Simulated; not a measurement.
## ZnS (F-43m): stress along the axis against strain, fitted and tested on a withheld row

The database entry behind the starting cell differs from later determinations by our own check (about 0.1 % short), so it need not match the best structure at ambient conditions.

System: ZnS (F-43m), 1 S and 1 Zn in the cell. From the study “ZnS (F-43m): modes against uniaxial strain along [001]”.

Method: DFT PBE, scalar-relativistic, plane waves, PAW; PAW set soft_1. Settings shared by all rows: cutoff 420 eV. Only the zone centre was solved, so an instability at another wavevector cannot show here.

Stress is positive in compression; energies are extrapolated to zero smearing, and E0 is that at rest; the edges not held and the atoms are relaxed in each cell.

Results; the value marked ? is withheld:

| strain (%) | stress along the axis (GPa) |
| --- | --- |
| -4 | ? |
| -3 | 1.577 |
| -2 | 1.077 |
| -1 | 0.552 |
| 0 | 0.000 |
| 1 | -0.571 |
| 2 | -1.166 |
| 3 | -1.782 |
| 4 | -2.420 |

**Question.** Choose a law, fit it, and give the withheld stress along the axis (strain = -4 %).

**Law.** Hooke's law makes the stress proportional to the strain at first, and higher-order elasticity bends the line, so a cubic is fitted; stress is positive in compression. In symbols, σ = c0 + c1 x + c2 x² + c3 x³, x in %, with stress along the axis in GPa.

**Fit.** Least squares on 8 rows gives c0 = 0.0015238, c1 = -0.56123, c2 = -0.011571 and c3 = 1.3889e-4.

| strain (%) | computed | fit | computed − fit |
| --- | --- | --- | --- |
| -3 | 1.577 | 1.5773 | -0.0003 |
| -2 | 1.077 | 1.0766 | 0.0004 |
| -1 | 0.552 | 0.5510 | 0.0010 |
| 0 | 0.000 | 0.0015 | -0.0015 |
| 1 | -0.571 | -0.5711 | 0.0001 |
| 2 | -1.166 | -1.1661 | 0.0001 |
| 3 | -1.782 | -1.7826 | 0.0006 |
| 4 | -2.420 | -2.4196 | -0.0004 |

The slope at zero strain gives a Young’s modulus of −100 c1 = 56.1 GPa along [001].

**Prediction.** At strain = -4 % the law predicts 2.0524 GPa. The computed value is 2.053 GPa, within one unit of its last digit of the prediction. The row lies beyond the fitted rows, so this is an extrapolation. The miss is of the size of the rounding of the printed values.

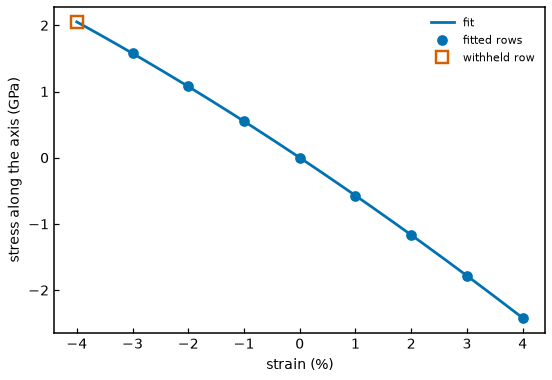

The rows, the fitted law and the withheld row.

Measured cost of this study's runs, whether or not they are used above (PBE, ZnS, 2 atoms, cutoff 420 eV), all on 4 threads of Intel Xeon Platinum 8259CL at 2.50GHz (Skylake/Cascade Lake), shared host:

| run | k-mesh | runs | wall time |
| --- | --- | --- | --- |
| cell relaxation | 10×10×10 | 1 | 4.4 s |
| cell relaxation | 12×12×12 | 9 | 5.6 to 15 s each |
| DFPT phonons | 12×12×12 | 9 | 34 s to 2.2 min each |

[Hosts, paths, dates, database ids (printed as entryN), source tags and the programs' standing remarks are cut or masked in the printed files.]
